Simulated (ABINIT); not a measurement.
# A GW chain in ABINIT: SnSe2 (P-3m1), part 2 of 3

How does a plane-wave GW calculation on SnSe2 (P-3m1) run from the first input to the gap?

ABINIT 10.8.3; PBE and many-body steps on it, plane waves. Known limits of the many-body steps: not at the basis limit; exchange with frozen shells missing; no spin-orbit coupling; coarse k mesh.

So far. Step 2 (Ground state): The gap is indirect, with the least direct gap 0.27 eV higher.

## 3. Bands along the symmetry lines

Level of this step: DFT, PBE, plane waves, norm-conserving pseudopotentials (ABINIT).

Levels along a band path, at the cheap level, show where the edges lie and whether the meshes to come will hold them.

Contents of run.abi:

```
acell 3*1.0 Angstrom
rprim 
  3.810999999987 0.000000000003 0.000000000000
  -1.905499999996 3.300422813810 0.000000000000
  0.000000000000 0.000000000000 6.136000000000
ntypat 2
znucl 50 34
natom 3
typat 1 2 2
xred 
  0.000000000000 0.000000000000 0.000000000000
  0.333333333333 0.666666666667 0.249000000000
  0.666666666667 0.333333333333 0.751000000000
pp_dirpath "pseudos"
pseudos "Sn.upf, Se.upf"
ecut 39
iscf -2
irdden 1
kptopt 0
nkpt 75
kpt 
  0.00000000 0.00000000 0.00000000
  0.06250000 0.00000000 0.00000000
  0.12500000 0.00000000 0.00000000
  0.18750000 0.00000000 0.00000000
  0.25000000 0.00000000 0.00000000
  0.31250000 0.00000000 0.00000000
  0.37500000 0.00000000 0.00000000
  0.43750000 0.00000000 0.00000000
  0.50000000 0.00000000 0.00000000
  0.47916667 0.04166667 0.00000000
  0.45833333 0.08333333 0.00000000
  0.43750000 0.12500000 0.00000000
  0.41666666 0.16666666 0.00000000
  0.39583333 0.20833333 0.00000000
  0.37500000 0.25000000 0.00000000
  0.35416666 0.29166666 0.00000000
  0.33333333 0.33333333 0.00000000
  0.29166666 0.29166666 0.00000000
  0.25000000 0.25000000 0.00000000
  0.20833333 0.20833333 0.00000000
  0.16666666 0.16666666 0.00000000
  0.12500000 0.12500000 0.00000000
  0.08333333 0.08333333 0.00000000
  0.04166667 0.04166667 0.00000000
  0.00000000 0.00000000 0.00000000
  0.00000000 0.00000000 0.06250000
  0.00000000 0.00000000 0.12500000
  0.00000000 0.00000000 0.18750000
  0.00000000 0.00000000 0.25000000
  0.00000000 0.00000000 0.31250000
  0.00000000 0.00000000 0.37500000
  0.00000000 0.00000000 0.43750000
  0.00000000 0.00000000 0.50000000
  0.06250000 0.00000000 0.50000000
  0.12500000 0.00000000 0.50000000
  0.18750000 0.00000000 0.50000000
  0.25000000 0.00000000 0.50000000
  0.31250000 0.00000000 0.50000000
  0.37500000 0.00000000 0.50000000
  0.43750000 0.00000000 0.50000000
  0.50000000 0.00000000 0.50000000
  0.47916667 0.04166667 0.50000000
  0.45833333 0.08333333 0.50000000
  0.43750000 0.12500000 0.50000000
  0.41666666 0.16666666 0.50000000
  0.39583333 0.20833333 0.50000000
  0.37500000 0.25000000 0.50000000
  0.35416666 0.29166666 0.50000000
  0.33333333 0.33333333 0.50000000
  0.29166666 0.29166666 0.50000000
  0.25000000 0.25000000 0.50000000
  0.20833333 0.20833333 0.50000000
  0.16666666 0.16666666 0.50000000
  0.12500000 0.12500000 0.50000000
  0.08333333 0.08333333 0.50000000
  0.04166667 0.04166667 0.50000000
  0.00000000 0.00000000 0.50000000
  0.50000000 0.00000000 0.50000000
  0.50000000 0.00000000 0.43750000
  0.50000000 0.00000000 0.37500000
  0.50000000 0.00000000 0.31250000
  0.50000000 0.00000000 0.25000000
  0.50000000 0.00000000 0.18750000
  0.50000000 0.00000000 0.12500000
  0.50000000 0.00000000 0.06250000
  0.50000000 -0.00000000 0.00000000
  0.33333333 0.33333333 0.50000000
  0.33333333 0.33333333 0.43750000
  0.33333333 0.33333333 0.37500000
  0.33333333 0.33333333 0.31250000
  0.33333333 0.33333333 0.25000000
  0.33333333 0.33333333 0.18750000
  0.33333333 0.33333333 0.12500000
  0.33333333 0.33333333 0.06250000
  0.33333333 0.33333333 0.00000000
istwfk *1
nband 30
nbdbuf 2
tolwfr 1e-08
nstep 40
prtwf 0
prtvol 0
indata_prefix "in"
outdata_prefix "out"
tmpdata_prefix "tmp"
```

On the command line:

```console
> OMP_NUM_THREADS=1 mpirun -n 8 abinit run.abi > log
```

Numbers of over 12 decimals in the logs are rounded to 6 here.

Output:

```text
.Version 10.8.3 of ABINIT. v10.8.2 released Aug 2026.

 Symmetries : space group P-3 m 1 (#164); Bravais hP (primitive hexag.)
[... echo of the input left out ...]
== DATASET  1 ==================================================================
-   mpi_nproc: 8, omp_nthreads: 1 (-1 if OMP is not activated)

--- !DatasetInfo
iteration_state: {dtset: 1, }
dimensions: {natom: 3, nkpt: 75, mband: 30, nsppol: 1, nspinor: 1, nspden: 1, mpw: 6092, }
cutoff_energies: {ecut:  39.0, pawecutdg:  -1.0, }
electrons: {nelect:   4.60000000E+01, charge:   0.00000000E+00, occopt:   1.00000000E+00, tsmear:   1.00000000E-02, }

 Real(R)+Recip(G) space primitive vectors, cartesian coordinates (Bohr,Bohr^-1):
 R(1)=  7.2017463  0.0000000  0.0000000  G(1)=  0.1388552  0.0801681  0.0000000
 R(2)= -3.6008731  6.2368952  0.0000000  G(2)=  0.0000000  0.1603362  0.0000000
 R(3)=  0.0000000  0.0000000 11.5953595  G(3)=  0.0000000  0.0000000  0.0862414
 Unit cell volume ucvol=  5.2082339E+02 bohr^3
 Angles (23,13,12)=  9.00000000E+01  9.00000000E+01  1.20000000E+02 degrees

 getcut: wavevector=  0.0000  0.0000  0.0000  ngfft=  45  45  72
         ecut(hartree)=     39.000   => boxcut(ratio)=   2.17329

--- Pseudopotential description ------------------------------------------------
- Sn Generated using ONCVPSP code by D. R. Hamann
- 50.00000  14.00000  171031                  znucl, zion, pspdat
12 -101130 2 -1 1628                          pspcod,pspxc,lmax,lloc,mmax
     nproj     2     2     2
  pspatm : epsatm=   32.65096381
         --- l  ekb(1:nproj) -->
             0    5.582184    0.748969
             1    4.193379    0.727317
             2   -5.282748   -1.526429
 pspatm: atomic psp has been read  and splines computed

- Se Generated using ONCVPSP code by D. R. Hamann
- 34.00000  16.00000  171031                  znucl, zion, pspdat
12 -101130 2 -1 1214                          pspcod,pspxc,lmax,lloc,mmax
     nproj     2     2     2
  pspatm : epsatm=   29.53331881
         --- l  ekb(1:nproj) -->
[...]
pspatm: atomic psp has been read  and splines computed

--------------------------------------------------------------------------------

================================================================================
 prteigrs : about to open file out_EIG
 Non-SCF case, kpt    1 (  0.00000  0.00000  0.00000), residuals and eigenvalues=
  1.75E-09  5.29E-09  3.60E-09  9.12E-09  1.94E-09  7.16E-09  3.90E-09  6.21E-09
  3.38E-09  1.35E-09  2.78E-09  3.56E-09  7.05E-09  2.41E-09  2.76E-09  6.35E-09
  7.50E-09  6.16E-09  4.27E-09  7.14E-09  2.41E-09  7.50E-09  6.63E-09  6.91E-09
  8.75E-09  3.65E-09  4.98E-09  9.98E-09  1.09E-08  4.85E-04
 -1.5835E+00 -1.5835E+00 -1.5835E+00 -1.5835E+00 -1.5815E+00 -1.5815E+00
 -1.5815E+00 -1.5815E+00 -1.5809E+00 -1.5808E+00 -6.4363E-01 -6.4363E-01
[...]
Non-SCF case, kpt    2 (  0.06250  0.00000  0.00000), residuals and eigenvalues=
[...]
Non-SCF case, kpt    3 (  0.12500  0.00000  0.00000), residuals and eigenvalues=
[...]
Non-SCF case, kpt   74 (  0.33333  0.33333  0.06250), residuals and eigenvalues=
[...]
Non-SCF case, kpt   75 (  0.33333  0.33333  0.00000), residuals and eigenvalues=
[...]
--- !ResultsGS
iteration_state: {dtset: 1, }
comment   : Summary of ground state results
lattice_vectors:
- [  7.2017463,   0.0000000,   0.0000000, ]
- [ -3.6008731,   6.2368952,   0.0000000, ]
- [  0.0000000,   0.0000000,  11.5953595, ]
lattice_lengths: [   7.20175,    7.20175,   11.59536, ]
lattice_angles: [ 90.000,  90.000, 120.000, ] # degrees, (23, 13, 12)
lattice_volume:   5.2082339E+02
convergence: {deltae:  0.000E+00, res2:  0.000E+00, residm:  9.984E-09, diffor:  0.000E+00, }
etotal    :  -3.21311246E+02
entropy   :   0.00000000E+00
fermie    :   1.39587452E-01
cartesian_stress_tensor: null
pressure_GPa: null
xred      :
- [  0.0000E+00,   0.0000E+00,   0.0000E+00, Sn]
- [  3.3333E-01,   6.6667E-01,   2.4900E-01, Se]
- [  6.6667E-01,   3.3333E-01,   7.5100E-01, Se]
cartesian_forces: null
force_length_stats: {min: null, max: null, mean: null, }

 Integrated electronic density in atomic spheres:
 ------------------------------------------------
 Atom  Sphere_radius  Integrated_density
[...]
================================================================================

 ----iterations are completed or convergence reached----

 Mean square residual over all n,k,spin=   51.005E-10; max=  99.838E-10
 reduced coordinates (array xred) for    3 atoms
[...]
0.333333333333      0.666666666667      0.249000000000
       0.666666666667      0.333333333333      0.751000000000

 cartesian coordinates (angstrom) at end:
    1      0.000000     0.000000     0.000000
    2     -1.67e-12     2.200282     1.527864
    3      1.905500     1.100141     4.608136
 length scales=  1.889726125908  1.889726125908  1.889726125908 bohr
              =  1.000000000000  1.000000000000  1.000000000000 angstroms
 prteigrs : about to open file out_EIG
 Eigenvalues (hartree) for nkpt=  75  k points:
 kpt#   1, nband= 30, wtk=  1.00000, kpt=  0.0000  0.0000  0.0000 (reduced coord)
[...]
kpt#   2, nband= 30, wtk=  1.00000, kpt=  0.0625  0.0000  0.0000 (reduced coord)
[...]
kpt#   3, nband= 30, wtk=  1.00000, kpt=  0.1250  0.0000  0.0000 (reduced coord)
[...]
kpt#  74, nband= 30, wtk=  1.00000, kpt=  0.3333  0.3333  0.0625 (reduced coord)
[...]
0.38019    0.38019    0.40272    0.41419    0.45104    0.45104
 kpt#  75, nband= 30, wtk=  1.00000, kpt=  0.3333  0.3333  0.0000 (reduced coord)
[...]
-1.58084   -1.58084   -0.64434   -0.64434   -0.64170   -0.64170   -0.64103   -0.29733
  -0.29733   -0.13633    0.00301    0.00301    0.01608    0.08337    0.08337    0.19147
   0.38376    0.38376    0.40441    0.41292    0.44935    0.44935

== END DATASET(S) ==============================================================
================================================================================

 -outvars: echo values of variables after computation  --------
            nband          30
             nkpt          75
          spgroup         164
 [... the other variables as echoed above ...]

 Calculation completed.
```

Wall time 43 s (8 MPI ranks of Arm Neoverse V2, shared host); peak memory 0.76 GiB.

Numbers from this step:

```yaml
gap: 0.7048 eV
k_of_the_valence_top: 0.0833, 0.0833, 0
k_of_the_conduction_bottom: 0.5, 0, 0.3125
least_direct_gap: 1.063 eV
```

The gap is 0.705 eV, −0.091 eV from the run before at this level.

Electronic bands along the path, in eV, zero at the top of the highest filled band:

```csv
point,band 20,band 21,band 22,band 23,band 24,band 25,band 26,band 27
Γ,-0.74,-0.45,-0.45,-0.04,1.02,2.91,4.59,4.59
M,-2.95,-2.73,-1.25,-0.36,1.10,3.75,5.40,5.43
K,-3.76,-3.40,-1.57,-1.57,1.37,6.60,6.60,7.16
Γ,-0.74,-0.45,-0.45,-0.04,1.02,2.91,4.59,4.59
A,-0.83,-0.83,-0.29,-0.29,2.38,2.87,4.32,4.32
L,-2.56,-2.04,-0.89,-0.75,0.81,4.23,4.80,5.79
H,-4.26,-3.77,-0.42,-0.42,2.49,4.69,4.69,6.19
A,-0.83,-0.83,-0.29,-0.29,2.38,2.87,4.32,4.32
jump to L,-2.56,-2.04,-0.89,-0.75,0.81,4.23,4.80,5.79
M,-2.95,-2.73,-1.25,-0.36,1.10,3.75,5.40,5.43
jump to H,-4.26,-3.77,-0.42,-0.42,2.49,4.69,4.69,6.19
K,-3.76,-3.40,-1.57,-1.57,1.37,6.60,6.60,7.16
```

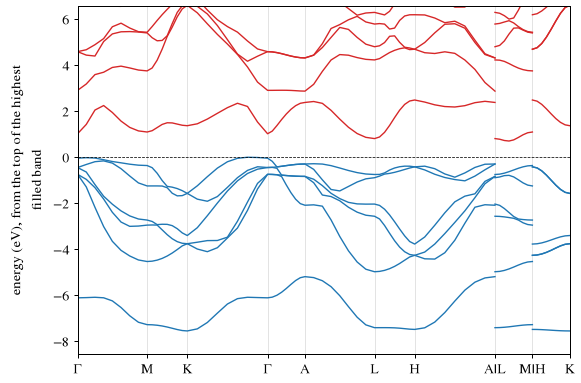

Electronic bands along the path; lines of filled and empty bands in two colours.

## 4. Empty states on the mesh, 3×3×2 mesh, 233 bands

The sums over transitions need many empty states on a uniform mesh; this step solves for them.

Contents of run.abi:

```
acell 3*1.0 Angstrom
rprim 
  3.810999999987 0.000000000003 0.000000000000
  -1.905499999996 3.300422813810 0.000000000000
  0.000000000000 0.000000000000 6.136000000000
ntypat 2
znucl 50 34
natom 3
typat 1 2 2
xred 
  0.000000000000 0.000000000000 0.000000000000
  0.333333333333 0.666666666667 0.249000000000
  0.666666666667 0.333333333333 0.751000000000
pp_dirpath "pseudos"
pseudos "Sn.upf, Se.upf"
ecut 39
ngkpt 3 3 2
nshiftk 1
shiftk 0 0 0
kptopt 1
chksymbreak 0
irdden 1
istwfk *1
nband 233
prtvol 0
optdriver 6
gwr_task "HDIAGO"
paral_kgb 0
occopt 1
indata_prefix "in"
outdata_prefix "out"
tmpdata_prefix "tmp"
```

Output:

```text
[banner, memory and clock lines left out]
.Version 10.8.3 of ABINIT. v10.8.2 released Aug 2026.

 Symmetries : space group P-3 m 1 (#164); Bravais hP (primitive hexag.)
[... echo of the input left out ...]
== DATASET  1 ==================================================================
-   mpi_nproc: 8, omp_nthreads: 1 (-1 if OMP is not activated)

--- !DatasetInfo
iteration_state: {dtset: 1, }
dimensions: {natom: 3, nkpt: 6, mband: 233, nsppol: 1, nspinor: 1, nspden: 1, mpw: 6092, }
cutoff_energies: {ecut:  39.0, pawecutdg:  -1.0, }
electrons: {nelect:   4.60000000E+01, charge:   0.00000000E+00, occopt:   1.00000000E+00, tsmear:   1.00000000E-02, }

.Using double precision arithmetic; gwpc =  8

- Reading GS density from: in_DEN

--- Pseudopotential description ------------------------------------------------
- Sn Generated using ONCVPSP code by D. R. Hamann
- 50.00000  14.00000  171031                  znucl, zion, pspdat
12 -101130 2 -1 1628                          pspcod,pspxc,lmax,lloc,mmax
     nproj     2     2     2
  pspatm : epsatm=   32.65096381
         --- l  ekb(1:nproj) -->
             0    5.582184    0.748969
             1    4.193379    0.727317
             2   -5.282748   -1.526429
 pspatm: atomic psp has been read  and splines computed

- Se Generated using ONCVPSP code by D. R. Hamann
- 34.00000  16.00000  171031                  znucl, zion, pspdat
12 -101130 2 -1 1214                          pspcod,pspxc,lmax,lloc,mmax
     nproj     2     2     2
  pspatm : epsatm=   29.53331881
         --- l  ekb(1:nproj) -->
             0    8.980642    1.012006
             1    6.803691    1.279695
             2   -9.256960   -3.748206
 pspatm: atomic psp has been read  and splines computed

   4.21900967E+03                                ecore*ucvol(ha*bohr**3)

 Total charge density [el/Bohr^3]
)     Maximum=    2.4436E+00  at reduced coord.    0.7556    0.4000    0.7222
)     Minimum=    1.3944E-04  at reduced coord.    0.0000    0.0000    0.0000
   Integrated=    4.6000E+01

 === KS gaps after direct diagonalization ===
 Direct band gap semiconductor
 Fundamental gap:     1.063 (eV)
   VBM:     3.798 (eV) at k: [ 0.0000E+00,  0.0000E+00,  0.0000E+00]
   CBM:     4.861 (eV) at k: [ 0.0000E+00,  0.0000E+00,  0.0000E+00]
 Direct gap:         1.063 (eV) at k: [ 0.0000E+00,  0.0000E+00,  0.0000E+00]

== END DATASET(S) ==============================================================

 -outvars: echo values of variables after computation  --------
           etotal      0.0000000000E+00
            nband         233
             nkpt           6
          spgroup         164
 [... the other variables as echoed above ...]

 Calculation completed.
```

Wall time 2 min (8 MPI ranks); peak memory 14 GiB; 16 min of CPU time.

Numbers from this step:

| Item | Value |
| --- | --- |
| gap | 1.063 eV |
| k of the valence top | 0, 0, 0 |
| k of the conduction bottom | 0, 0, 0 |
| least direct gap | 1.063 eV |
| k points computed | 6 |
| lowest point of the top converged band, above the valence top | 100.0288 eV |

On this mesh the gap is 1.063 eV. The earlier step found 0.796 eV, so this mesh misses an edge.

## 5. Screening, 3×3×2 mesh, 225 bands, screening to 163.3 eV

The RPA dielectric matrix is built and inverted for each q.

This step: RPA screening on PBE, plane waves, norm-conserving pseudopotentials.

Edit run.abi of step 4 so:

```diff
@@ -21,10 +21,11 @@
 chksymbreak 0
-irdden 1
 istwfk *1
-nband 233
-prtvol 0
-optdriver 6
-gwr_task "HDIAGO"
-paral_kgb 0
 occopt 1
+irdwfk 1
+optdriver 3
+nband 225
+ecuteps 6
+inclvkb 2
+awtr 1
+symchi 1
 indata_prefix "in"
```

Output:

```text
.Version 10.8.3 of ABINIT. v10.8.2 released Aug 2026.

 Symmetries : space group P-3 m 1 (#164); Bravais hP (primitive hexag.)
[... echo of the input left out ...]
== DATASET  1 ==================================================================
-   mpi_nproc: 8, omp_nthreads: 1 (-1 if OMP is not activated)

--- !DatasetInfo
iteration_state: {dtset: 1, }
dimensions: {natom: 3, nkpt: 6, mband: 225, nsppol: 1, nspinor: 1, nspden: 1, mpw: 6092, }
cutoff_energies: {ecut:  39.0, pawecutdg:  -1.0, }
electrons: {nelect:   4.60000000E+01, charge:   0.00000000E+00, occopt:   1.00000000E+00, tsmear:   1.00000000E-02, }

 SCREENING: Calculation of the susceptibility and dielectric matrices

 Based on a program developped by R.W. Godby, V. Olevano, G. Onida, and L. Reining.
 Incorporated in ABINIT by V. Olevano, G.-M. Rignanese, and M. Torrent.
.Using double precision arithmetic ; gwpc =  8

[... cell and pseudopotentials left out ...]
--------------------------------------------------------------------------------

 ==== K-mesh for the wavefunctions ====
 Number of points in the irreducible wedge :     6
[... list of points left out ...]
 Together with 12 symmetry operations and time-reversal symmetry
 yields    18 points in the full Brillouin Zone.

 ==== Q-mesh for the screening function ====
 Number of points in the irreducible wedge :     6
[... list of points left out ...]
 Together with 12 symmetry operations and time-reversal symmetry
 yields    18 points in the full Brillouin Zone.

 setmesh: FFT mesh size selected  =    25x   25x   45
          total number of points  =        28125

 vcoul_init : cutoff-mode = AUXILIARY_FUNCTION
 q-points for optical limit:   1
     1)      0.000010    0.000020    0.000030

- screening: taking advantage of time-reversal symmetry
- Maximum band index for partially occupied states nbvw = 23
- Remaining bands to be divided among processors   nbcw = 202
- Number of bands treated by each node ~25

 Number of electrons calculated from density =   46.0000; Expected =   46.0000
 average of density, n =  0.088322
 r_s =    1.3930
 omega_plasma =   28.6675 [eV]

 calculating chi0 at frequencies [eV] :
  1    0.000000E+00    0.000000E+00
  2    0.000000E+00    2.866746E+01

--------------------------------------------------------------------------------
  q-point number  1        q = ( 0.000000, 0.000000, 0.000000) [r.l.u.]
--------------------------------------------------------------------------------
[... chi0 elements left out ...]
 For q-point:  0.000010 0.000020 0.000030
  dielectric constant =  20.2214
  dielectric constant without local fields =  23.0310

  Average fulfillment of the sum rule on Im[epsilon] for q-point    1 :     84.02  [%]
[... wings left out ...]
  q-point number  2        q = ( 0.333333, 0.000000, 0.000000) [r.l.u.]
--------------------------------------------------------------------------------
[... chi0 elements left out ...]
  Average fulfillment of the sum rule on Im[epsilon] for q-point    2 :     90.94  [%]

 [... 4 further q-points ...]
```

Elapsed: 32 s, on 8 MPI ranks; peak memory 2 GiB.

This step gave:

```yaml
eps_infinity_with_local_fields_on_this_mesh_along_the_program_s_q_direction: 20.22
the_same_without_local_fields: 23.03
plasma_frequency: 28.67 eV
plane_waves_in_the_screening_matrix: 373
```

Local fields lower ε∞ by 12 %. On a Γ-centred mesh this coarse the value itself is usually too large, while a short band sum pulls it down.

(Continued in part 3 of 3.)

[Paths, hosts, dates, memory and timing lines, banners, echoed tables and standing remarks are left out of the program output.]

[Logs are printed without paths, hosts, clocks, repeated set-up lines and the standing remarks that a program may print on its own settings, such as how far it seeks lower states.]

[Runs of the session that timed out or met a known fault of the program may be left out.]

[Hosts, paths, dates, database ids (printed as entryN), source tags and the programs' standing remarks are cut or masked in the printed files.]

[G0W0 gaps are taken among the corrected bands and points alone; a level outside them can change the order at an edge.]

[Where the unnamed code stands beside ABINIT at settings called matched, ABINIT's density can come from a denser mesh and the files from another edition; pairs whose starting gaps differed by over 0.03 eV were left out, so agreement reads better than it is.]
